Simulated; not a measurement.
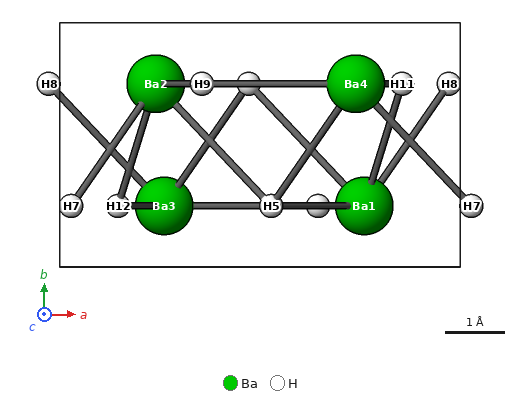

Fig. 1: The input geometry (ball-and-stick view of the cell of the calculation, along the c axis; atoms are numbered from 1 in the order of the input).

**Run report: BaH2, geometry relaxation**

System: BaH2 (Pnma, 12 atoms in the cell).
Method: DFT, r2SCAN, plane-wave PAW, default files, scalar-relativistic, no spin polarisation.

The structure derives from a Materials Project entry. It belongs to a series of runs on one base structure; here: functional r2SCAN, ions relaxed at fixed cell. Figures and captions count atoms from 1; the log counts them from 0 in places.

Input
```yaml
crystal:
  lattice:
    - [6.84279802, 0.0, 0.0]
    - [0.0, 4.1782928, 0.0]
    - [0.0, 0.0, 7.89075743]
  atoms:
    - { symbol: Ba, position: [0.76051959, 0.25, 0.38711371] }
    - { symbol: Ba, position: [0.23948041, 0.75, 0.61288629] }
    - { symbol: Ba, position: [0.26051959, 0.25, 0.11288629] }
    - { symbol: Ba, position: [0.73948041, 0.75, 0.88711371] }
    - { symbol: H, position: [0.52816109, 0.25, 0.68082278] }
    - { symbol: H, position: [0.47183891, 0.75, 0.31917722] }
    - { symbol: H, position: [0.02816109, 0.25, 0.81917722] }
    - { symbol: H, position: [0.97183891, 0.75, 0.18082278] }
    - { symbol: H, position: [0.35491605, 0.75, 0.92843047] }
    - { symbol: H, position: [0.64508395, 0.25, 0.07156953] }
    - { symbol: H, position: [0.85491605, 0.75, 0.57156953] }
    - { symbol: H, position: [0.14508395, 0.25, 0.42843047] }
kpoints:
  mp_grid: { grid: [4, 7, 4] }
scf:
  occupations: { method: fermi_dirac, width: 0.01 }
hamiltonian:
  xc: r2scan
  pseudopotentials: { kind: paw }
output:
  forces: true
  stress: true
  populations: true
  efg:
    quadrupole_moments_barn: { Ba: 0.236, H: 0.00285783 }
    contact_densities: true
relax:
  f_tol: 0.02
  max_steps: 60
```

Hardware: 1 thread of Arm Neoverse V2, 24 GiB of memory available, shared host.

Run as:
```bash
dft run input.yaml --threads 1 --pin off --max-ram 3072MiB --backend cpu --events-out ev --progress --plain --runs-dir out
```

What the program printed
```
Warning: output.stress: scf.convergence.dr2_threshold = 1e-7 eV (the SCF's general default) is looser than the 1.2e-9 eV advised for a printed stress (1e-10 eV for each atom of the cell: 12). What an SCF threshold leaves in a stress goes as its square root, and in the free energy as the threshold itself, and one threshold admits the most on a small cell: of the crystals measured, under no hybrid functional and no lock of the moments, on runs that ended without the residual-converged pass, on stresses that held no estimate of that error, the worst erred by over 100 MPa in a component at 1e-7 eV an atom and by under 5 at 1e-10. Every solve of this run answers to scf.convergence.dr2_threshold, and the tensor of one is reported: a single SCF on the reported geometry and on this run's grids (its basis.xc_grid and basis.ecutrho_ratio typed), with scf.convergence.dr2_threshold at 1.2e-9 eV or tighter, prints it and tightens no other solve. Else set scf.convergence.dr2_threshold to 1.2e-9 eV or tighter. The threshold is an SCF's pass mark: one that does not reach it within its budget of iterations ends unconverged, or closes short of it on a stop that the run arms, and scf.convergence.dr2_threshold's page says what that costs each kind of run
Ba: output.efg is read without spin–orbit coupling, which moves field gradients at and beside such atoms by some per cent and up to a factor of two; PAW files take it under magnetization.noncollinear and magnetization.spin_orbit
Engine: dft, aarch64-unknown-linux-gnu
Pseudopotentials: kind: paw
Pseudopotential: Ba, paw, valence charge 10, recommended cutoff 500 eV (meta_gga), Ba.paw
Pseudopotential: H, paw, valence charge 1, recommended cutoff 500 eV (meta_gga), H.paw
Functional definition: r2SCAN
  parameter k0 = 0.174
  parameter k1 = 0.065
  parameter a1 = 4.9479
  exchange = r2scan_x(k0 = k0, k1 = k1, a1 = a1)
  correlation = r2scan_c
Crystal: 12 atoms, lattice volume = 225.606 Å³
Basis set: ecut = 500 eV, 5767 PW (Γ), exchange–correlation on 200×128×240 points (64 copies of the dense FFT grid, shifted against one another)
Bands: 36, of which v1, the nominal top of the filled ones, is band 24 counted from 1 (23 counted from 0)
Symmetry: 8 space group operations
Space group: Pnma (ITA 62), of the structure as read, at distance tolerance 6.1e-5 Å
k-points: 36 of 112
Non-local potential: Ba, projectors of the file, l = 0: 3, l = 1: 2, l = 2: 2, l = 3: 2
Non-local potential: H, projectors of the file, l = 0: 2, l = 1: 1
PAW form: soft (Blöchl's): semilocal exchange-correlation on the pseudo side does not see the compensation charge
PAW frozen core: Ba, regenerated for the run's functional (the file was generated under x = pbe(κ = 0.804, μ = 0.2195149727645171), c = pbe(β = 0.06672455060314922))
PAW one-centre angular grid: Ba, 302 points (default); XC on 160 Gauss nodes
PAW one-centre angular grid: H, 302 points (default); XC on 160 Gauss nodes
Initial density: superposition of atomic densities (neutral atoms: chi_scale 0, normalization atom), corrected by the library's trained network
Initial wavefunctions: pseudopotential atomic-orbital guess
Functional: x = r2scan, c = r2scan; τ floored in thin density (d = 2e-4 eV/Å³)
SCF iter   1: F=—  HF=-23992.862504 eV  |F-HF|=—  |Δ(HF+E_count)|=         —  Δρ=4.82e-3  dr2=6.99e-2  dr2_τ=1.43e-2  ethr=1.77e-3  ⟨swp⟩=10.9  Hψ=8399  notcnv=0  defer=4
preconditioner: auto → Resta (q_TF=auto, 2.108 Å⁻¹)  ε∞=2.5  [insulator: Δε(μ)=3.415 eV  Ē_g=12.593 eV  σ=0.010 eV  W_gap=1.00  n_scr=38 (ndim 8)  ℏωp=15.6 eV  f_vac=0.000  D(μ)=0.00/eV (n_scr^D=0)  ε∞_Penn≈2.5]
SCF iter   2: F=—  HF=-23993.042877 eV  |F-HF|=—  |Δ(HF+E_count)|=   1.80e-1  Δρ=2.40e-3  dr2=1.67e-2  dr2_τ=7.02e-4  ethr=1.46e-4  ⟨swp⟩=3.0  Hψ=2764  notcnv=0  defer=226
SCF iter   3: F=—  HF=-23993.040582 eV  |F-HF|=—  |Δ(HF+E_count)|=   2.29e-3  Δρ=5.13e-4  dr2=2.79e-4  dr2_τ=4.44e-5  ethr=3.48e-5  ⟨swp⟩=3.1  Hψ=2264  notcnv=0  defer=226
SCF iter   4: F=—  HF=-23993.040729 eV  |F-HF|=—  |Δ(HF+E_count)|=   1.47e-4  Δρ=1.69e-4  dr2=3.34e-5  dr2_τ=4.85e-6  ethr=5.81e-7  ⟨swp⟩=2.5  Hψ=2064  notcnv=0  defer=226
iter 5 did not close the SCF: its close was put off for the readings that it lacked (scf_convergence_deferred on its scf_iter line)
SCF iter   5: F=-23993.040763 eV  HF=-23993.040763 eV  |F-HF|=9.23e-8  |Δ(HF+E_count)|=   3.34e-5  Δρ=2.84e-5  dr2=1.93e-6  dr2_τ=5.16e-8  ethr=6.95e-8  ⟨swp⟩=3.0  Hψ=1934  notcnv=0  defer=226
SCF iter   6: F=-23993.040763 eV  HF=-23993.040763 eV  |F-HF|=1.38e-8  |Δ(HF+E_count)|=   3.99e-7  Δρ=7.88e-6  dr2=1.39e-7  dr2_τ=5.92e-9  ethr=4.03e-9  ⟨swp⟩=2.0  Hψ=3493  notcnv=0
SCF 1 converged in 6 iterations: F = -23993.040763 eV  dr2 = 1.39e-7
  greatest PAW one-centre occupation: 0.949 electrons in one spin orbital (limit 2), on the Ba atom at site 1 (counted from 0), in its partial waves of l = 0
relax step   1: F+E_penalty+E_count = -23993.04076318 eV  Δ(F+E_penalty+E_count) = +0.000e0 eV  max|allowed force component| = 1.941e-2 eV/Å  Δτ_max = 0.0000 Å  (6 SCF iters, dr2 threshold 1.00e-5 eV, accepted)
Initial density: handed on by an earlier stage of this run
Initial wavefunctions: those handed on with the density
iter 1 solved again at ethr=2.89e-10 eV; its pass at ethr=3.10e-3 eV (dr2=1.39e-7 eV) is discarded
SCF iter   1: F=—  HF=-23993.040763 eV  |F-HF|=—  |Δ(HF+E_count)|=         —  Δρ=7.87e-6  dr2=1.39e-7  dr2_τ=5.89e-9  ethr=2.89e-10  ⟨swp⟩=1.0  Hψ=3535  notcnv=0  defer=226
preconditioner: auto → Resta (q_TF=auto, 2.108 Å⁻¹)  ε∞=2.5  [insulator: Δε(μ)=3.387 eV  Ē_g=12.629 eV  σ=0.010 eV  W_gap=1.00  n_scr=38 (ndim 8)  ℏωp=15.6 eV  f_vac=0.000  D(μ)=0.00/eV (n_scr^D=0)  ε∞_Penn≈2.5]
SCF iter   2: F=-23993.040763 eV  HF=-23993.040763 eV  |F-HF|=3.09e-9  |Δ(HF+E_count)|=   2.75e-8  Δρ=4.00e-6  dr2=3.78e-8  dr2_τ=1.31e-9  ethr=2.08e-10  ⟨swp⟩=2.3  Hψ=3640  notcnv=0
SCF 2 converged in 2 iterations: F = -23993.040763 eV  dr2 = 3.78e-8
  greatest PAW one-centre occupation: 0.949 electrons in one spin orbital (limit 2), on the Ba atom at site 3 (counted from 0), in its partial waves of l = 0
relax step   2: F+E_penalty+E_count = -23993.04076320 eV  Δ(F+E_penalty+E_count) = -1.689e-8 eV  max|allowed force component| = 1.938e-2 eV/Å  Δτ_max = 0.0000 Å  (2 SCF iters, accepted)
NSCF: frozen V_eff on 36 k-points
the band table was solved once a step of the walk had ended and its energy, with any forces and stress, was formed, with the checks that follow a solve (7483 applications of the Hamiltonian). They found nothing against the state; the energy, forces and stress were not computed again (output.eigenvalues in the input reference)
iter 1 solved again at ethr=7.91e-11 eV; its pass at ethr=3.10e-3 eV (dr2=3.80e-8 eV) is discarded
SCF iter   1: F=—  HF=-23993.040763 eV  |F-HF|=—  |Δ(HF+E_count)|=         —  Δρ=4.00e-6  dr2=3.78e-8  dr2_τ=1.31e-9  ethr=7.91e-11  ⟨swp⟩=1.0  Hψ=4032  notcnv=0
preconditioner: auto → Resta (q_TF=auto, 2.108 Å⁻¹)  ε∞=2.5  [insulator: Δε(μ)=3.387 eV  Ē_g=12.628 eV  σ=0.010 eV  W_gap=1.00  n_scr=38 (ndim 8)  ℏωp=15.6 eV  f_vac=0.000  D(μ)=0.00/eV (n_scr^D=0)  ε∞_Penn≈2.5]
SCF iter   2: F=-23993.040763 eV  HF=-23993.040763 eV  |F-HF|=3.37e-9  |Δ(HF+E_count)|=   4.29e-9  Δρ=2.01e-6  dr2=1.00e-8  dr2_τ=3.76e-10  ethr=7.87e-11  ⟨swp⟩=3.0  Hψ=3131  notcnv=0
SCF 3 converged in 2 iterations: F = -23993.040763 eV  dr2 = 1.00e-8
```

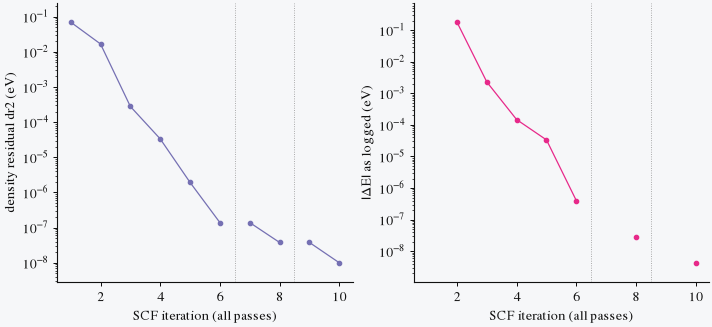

Fig. 2: Convergence of the self-consistent field: density residual dr2 and size of the energy change against the SCF iteration. Dotted lines part the SCF passes that the log prints in full.

```
NSCF: frozen V_eff on 36 k-points
the band table was solved once a step of the walk had ended and its energy, with any forces and stress, was formed, with the checks that follow a solve (5611 applications of the Hamiltonian). They found nothing against the state; the energy, forces and stress were not computed again (output.eigenvalues in the input reference)
SCF converged after 2 iterations
Free energy (F): -23993.040763 eV
Harris-Foulkes:  -23993.040763 eV  (|F-HF|=3.37e-9)
Internal energy: -23993.040763 eV  (E = F + TS)
E sigma→0 (E₀):  -23993.040763 eV
Fermi energy:    6.030787 eV
--- Per-component energies (eV) ---
  E_band       = -298.407088
  E_kinetic    = 780.249069
  E_local      = -1295.344700  (includes V_loc(G=0)·N_el)
  E_nonlocal   = 233.191491
  E_hartree    = 394.205900
  E_xc         = -702.404068
  E_vxc        = -691.429203  (∫ρ·V_xc dr)
  E_paw        = -21009.890247  (= ΣΔE_a)
  E_vpaw       = -145.884518  (= ΣTr[D̂ρ^β])
  E_aug_tail   = -0.003293  (compensation charges beyond the density's cutoff)
  E_vtau       = 32.403128  (kinetic-family band-sum trace: ∫τ·v_τ [+ j·A + Jᵃ·Aᵃ] dr)
  E_ewald      = -2393.326577
  E_core_change = 0.281664  (= ΣΔE_core)
  E_smearing   = -0.000000  (= −TS)
  E_closure    = 0.000000  (closes the sum)
  Σ components = -23993.040763   (vs F -23993.040763, Δ=0.00e0)
--- Forces (eV/Å), atoms counted from 1 ---
  atom   1  Ba     0.01937114    -0.00000000     0.01189630
  atom   2  Ba    -0.01937114    -0.00000000    -0.01189630
  atom   3  Ba     0.01937114     0.00000000    -0.01189630
  atom   4  Ba    -0.01937114    -0.00000000     0.01189630
  atom   5  H      0.00242845     0.00000000    -0.00974082
  atom   6  H     -0.00242845     0.00000000     0.00974082
  atom   7  H      0.00242845     0.00000000     0.00974082
  atom   8  H     -0.00242845     0.00000000    -0.00974082
  atom   9  H     -0.00469245     0.00000000     0.01123581
  atom  10  H      0.00469245     0.00000000    -0.01123581
  atom  11  H     -0.00469245     0.00000000    -0.01123581
  atom  12  H      0.00469245     0.00000000     0.01123581
  max |Σ_I F_I| component: 3.47e-18 eV/Å
--- Stress (GPa, compression-positive) ---
       -0.475704       0.000000       0.000000
        0.000000      -0.599874       0.000000
        0.000000       0.000000      -0.462808
  P = ⅓ Tr σ = -0.5128 GPa (-5.128 kbar)
--- PAW observables at the nuclei: V_zz in 10²¹ V/m², potentials from the cell's mean, atoms counted from 1 ---
  atom   1  Ba V_zz =    +5.238133   η = 0.8442   by run symmetry: allowed   C_q = +29.8912 MHz
            electrostatic potential = -9619.776178 V   contact ρ = 2064273.924864 e/Å³
  atom   2  Ba V_zz =    +5.238133   η = 0.8442   by run symmetry: allowed   C_q = +29.8912 MHz
            electrostatic potential = -9619.776178 V   contact ρ = 2064273.924864 e/Å³
  atom   3  Ba V_zz =    +5.238133   η = 0.8442   by run symmetry: allowed   C_q = +29.8912 MHz
            electrostatic potential = -9619.776178 V   contact ρ = 2064273.924864 e/Å³
  atom   4  Ba V_zz =    +5.238133   η = 0.8442   by run symmetry: allowed   C_q = +29.8912 MHz
            electrostatic potential = -9619.776178 V   contact ρ = 2064273.924864 e/Å³
  atom   5  H  V_zz =    -0.027857   η = 0.3565   by run symmetry: allowed   C_q = -0.0019 MHz
            electrostatic potential = -43.754023 V   contact ρ = 2.607509 e/Å³
  atom   6  H  V_zz =    -0.027857   η = 0.3565   by run symmetry: allowed   C_q = -0.0019 MHz
            electrostatic potential = -43.754023 V   contact ρ = 2.607509 e/Å³
  atom   7  H  V_zz =    -0.027857   η = 0.3565   by run symmetry: allowed   C_q = -0.0019 MHz
            electrostatic potential = -43.754023 V   contact ρ = 2.607509 e/Å³
  atom   8  H  V_zz =    -0.027857   η = 0.3565   by run symmetry: allowed   C_q = -0.0019 MHz
            electrostatic potential = -43.754023 V   contact ρ = 2.607509 e/Å³
  atom   9  H  V_zz =    +0.057998   η = 0.5129   by run symmetry: allowed   C_q = +0.0040 MHz
            electrostatic potential = -44.255406 V   contact ρ = 2.796099 e/Å³
  atom  10  H  V_zz =    +0.057998   η = 0.5129   by run symmetry: allowed   C_q = +0.0040 MHz
            electrostatic potential = -44.255406 V   contact ρ = 2.796099 e/Å³
  atom  11  H  V_zz =    +0.057998   η = 0.5129   by run symmetry: allowed   C_q = +0.0040 MHz
            electrostatic potential = -44.255406 V   contact ρ = 2.796099 e/Å³
  atom  12  H  V_zz =    +0.057998   η = 0.5129   by run symmetry: allowed   C_q = +0.0040 MHz
            electrostatic potential = -44.255406 V   contact ρ = 2.796099 e/Å³
--- Band table (eV; the first three rows and the last of 36) ---
  k-point 0: bands = ["-22.4316", "-22.3573", "-22.3487", "-22.3399", "-7.7464", "-7.5325", "-7.4486", "-7.2912", "-7.2318", "-7.0807", "-7.0648", "-6.9314", "-6.9120", "-6.9070", "-6.9012", "-6.8931", "1.2655", "2.8599", "3.3021", "3.4265", "3.6489", "3.7738", "4.1120", "4.3305", "8.4083", "8.7743", "8.9441", "9.2987", "9.4964", "9.5889", "9.6180", "9.8554", "10.1244", "10.1900", "10.4866", "10.7856"]
  k-point 1: bands = ["-22.4234", "-22.3759", "-22.3397", "-22.3386", "-7.7057", "-7.4679", "-7.4352", "-7.3800", "-7.1522", "-7.1112", "-7.0490", "-6.9863", "-6.9598", "-6.9150", "-6.9070", "-6.8942", "1.4981", "2.8157", "3.0185", "3.5320", "3.7136", "3.8563", "4.0566", "4.2576", "8.1308", "8.6521", "8.8232", "8.8721", "9.4077", "9.7359", "9.8463", "10.0683", "10.2539", "10.3782", "10.6069", "10.7442"]
  k-point 2: bands = ["-22.4021", "-22.4021", "-22.3368", "-22.3368", "-7.5930", "-7.5930", "-7.3119", "-7.3119", "-7.2033", "-7.2033", "-7.0082", "-7.0082", "-6.9796", "-6.9796", "-6.8970", "-6.8970", "2.0968", "2.0968", "3.3512", "3.3512", "3.8619", "3.8619", "4.0780", "4.0780", "8.1935", "8.1935", "8.6169", "8.6169", "9.7350", "9.7350", "10.0948", "10.0948", "10.4914", "10.4914", "10.6793", "10.6793"]
  k-point 35: bands = ["-22.3383", "-22.3383", "-22.3353", "-22.3353", "-7.6195", "-7.6195", "-7.6167", "-7.6167", "-7.1939", "-7.1939", "-7.1875", "-7.1875", "-7.0335", "-7.0335", "-7.0105", "-7.0105", "3.0279", "3.0279", "3.0584", "3.0584", "3.7025", "3.7025", "3.7360", "3.7360", "8.2663", "8.2663", "8.2947", "8.2947", "9.6484", "9.6484", "9.7519", "9.7519", "10.7677", "10.7677", "10.8928", "10.8928"]
--- Relaxed structure (2 steps of the walk, 2 accepted, 0 SCFs on fresh bases) ---
  F+E_penalty+E_count = -23993.04076320 eV   max|allowed force component| = 1.938e-2 eV/Å
  atoms:
    - { symbol: Ba, position: [0.76051959, 0.25, 0.38711371] }
    - { symbol: Ba, position: [0.23948041, 0.7499999999999999, 0.61288629] }
    - { symbol: Ba, position: [0.26051959, 0.25, 0.11288629] }
    - { symbol: Ba, position: [0.73948041, 0.7499999999999999, 0.88711371] }
    - { symbol: H, position: [0.5281610900000001, 0.25, 0.68082278] }
    - { symbol: H, position: [0.47183891, 0.7499999999999999, 0.31917722] }
    - { symbol: H, position: [0.028161090000000003, 0.25, 0.81917722] }
    - { symbol: H, position: [0.97183891, 0.7499999999999999, 0.18082278] }
    - { symbol: H, position: [0.35491605000000004, 0.7499999999999999, 0.92843047] }
    - { symbol: H, position: [0.64508395, 0.25, 0.07156953] }
    - { symbol: H, position: [0.8549160500000001, 0.7499999999999999, 0.57156953] }
    - { symbol: H, position: [0.14508395, 0.25, 0.42843047] }
--- Löwdin populations: 12 sites ---
  site symbol       q [e]
     0     Ba      8.4339
     1     Ba      8.4339
     2     Ba      8.4339
     3     Ba      8.4339
     4      H      1.6623
     5      H      1.6623
     6      H      1.6623
     7      H      1.6623
     8      H      1.6951
     9      H      1.6951
    10      H      1.6951
    11      H      1.6951
  spilling = 0.017394 (of n_electrons = 48.000000)
```

File populations.tsv
```
# site	symbol	l	j	q
# orbitals = lowdin
# n_electrons = 48.000000
# spilling = 0.017394
0	Ba	0_5S	-	1.969226
0	Ba	0_6S	-	0.476923
0	Ba	1_5P	-	5.987741
1	Ba	0_5S	-	1.969226
1	Ba	0_6S	-	0.476923
1	Ba	1_5P	-	5.987741
2	Ba	0_5S	-	1.969226
2	Ba	0_6S	-	0.476923
2	Ba	1_5P	-	5.987741
3	Ba	0_5S	-	1.969226
3	Ba	0_6S	-	0.476923
3	Ba	1_5P	-	5.987741
4	H	0_1S	-	1.662310
5	H	0_1S	-	1.662310
6	H	0_1S	-	1.662310
7	H	0_1S	-	1.662310
8	H	0_1S	-	1.695077
9	H	0_1S	-	1.695077
10	H	0_1S	-	1.695077
11	H	0_1S	-	1.695077
```

Trajectory as extended XYZ (Å, eV, eV/Å), 2 frames, from step=1 to step=2
```
12
Lattice="6.8428 0.0000 0.0000 0.0000 4.1783 0.0000 0.0000 0.0000 7.8908" Properties=species:S:1:pos:R:3:forces:R:3 step=1 energy=-23993.04076
Ba    5.2041    1.0446    3.0546    0.0194   0.0000   0.0119
Ba    1.6387    3.1337    4.8361   -0.0194   0.0000  -0.0119
Ba    1.7827    1.0446    0.8908    0.0194   0.0000  -0.0119
Ba    5.0601    3.1337    7.0000   -0.0194   0.0000   0.0119
H     3.6141    1.0446    5.3722    0.0024   0.0000  -0.0097
H     3.2287    3.1337    2.5185   -0.0024   0.0000   0.0097
H     0.1927    1.0446    6.4639    0.0024   0.0000   0.0097
H     6.6501    3.1337    1.4268   -0.0024   0.0000  -0.0097
H     2.4286    3.1337    7.3260   -0.0047   0.0000   0.0112
H     4.4142    1.0446    0.5647    0.0047   0.0000  -0.0112
H     5.8500    3.1337    4.5101   -0.0047   0.0000  -0.0112
H     0.9928    1.0446    3.3806    0.0047   0.0000   0.0112
12
Lattice="6.8428 0.0000 0.0000 0.0000 4.1783 0.0000 0.0000 0.0000 7.8908" Properties=species:S:1:pos:R:3:forces:R:3 step=2 energy=-23993.04076
Ba    5.2041    1.0446    3.0546    0.0194   0.0000   0.0119
Ba    1.6387    3.1337    4.8361   -0.0194   0.0000  -0.0119
Ba    1.7827    1.0446    0.8908    0.0194   0.0000  -0.0119
Ba    5.0601    3.1337    7.0000   -0.0194   0.0000   0.0119
H     3.6141    1.0446    5.3722    0.0024   0.0000  -0.0097
H     3.2287    3.1337    2.5185   -0.0024   0.0000   0.0097
H     0.1927    1.0446    6.4639    0.0024   0.0000   0.0097
H     6.6501    3.1337    1.4268   -0.0024   0.0000  -0.0097
H     2.4286    3.1337    7.3260   -0.0047   0.0000   0.0112
H     4.4142    1.0446    0.5647    0.0047   0.0000  -0.0112
H     5.8500    3.1337    4.5101   -0.0047   0.0000  -0.0112
H     0.9928    1.0446    3.3806    0.0047   0.0000   0.0112
```

Summary

- outcome: converged
- space group (tolerance 0.01 Å): Pnma (62)
- electrons treated: 48
- free energy: −23993.0408 eV
- Fermi energy: 6.031 eV
- gap on the k-point mesh: 3.39 eV
- pressure: −0.51 GPa
- final volume: 225.61 Å³
- field gradient V_zz (10²¹ V/m²): Ba 5.24, Ba 5.24, Ba 5.24, Ba 5.24, H −0.0279, H −0.0279, H −0.0279, H −0.0279 (the first 8 of 12 sites)
- largest force (length of the vector) at the end: 0.023 eV/Å
- final cell: a = 6.843 Å, b = 4.178 Å, c = 7.891 Å, α = 90.00°, β = 90.00°, γ = 90.00°
- wall time: 96 s
- peak memory: 1.1 GiB

Remarks

Warnings of the run: the field gradients leave out spin–orbit coupling; the SCF threshold is looser than advised for the printed stress.
